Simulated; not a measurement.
# TiO₂: electron bands, by shell

Rutile (TiO₂) (space group P4₂/mnm, No. 136), a = 4.592 Å and c = 2.957 Å. Computed with LDA (a plane-wave cutoff of 420 eV and 8 × 8 × 12 k-points). The size of the dots shows how much of each state lies on each shell, as shares of the weight projected on atoms.

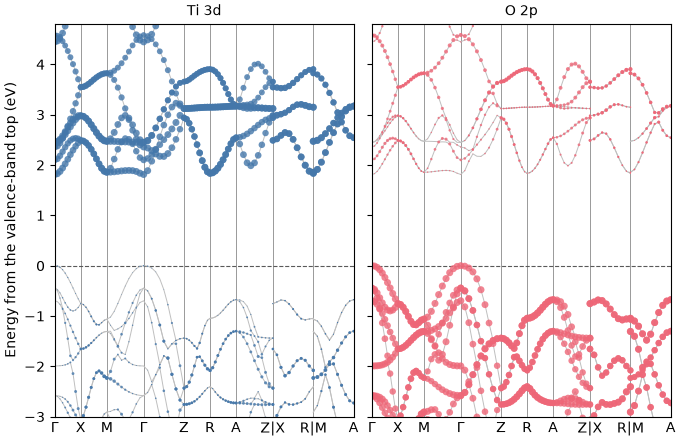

At the valence-band top, at Γ, 96 % of the weight lies on O 2p and 4 % on Ti 3d. At the conduction-band bottom, at Γ, nearly all of the weight lies on Ti 3d. Both band edges lie at Γ on this path. The smallest gap on the path, 1.81 eV, is a vertical one to within 0.01 eV. Gaps from LDA tend to fall short of measured ones, often by a third or more.

Run time: 3 s on 8 threads of Arm Neoverse V2, shared host (SCF and bands, LDA, TiO2, 6 atoms, k-mesh 8×8×12, cutoff 420 eV).
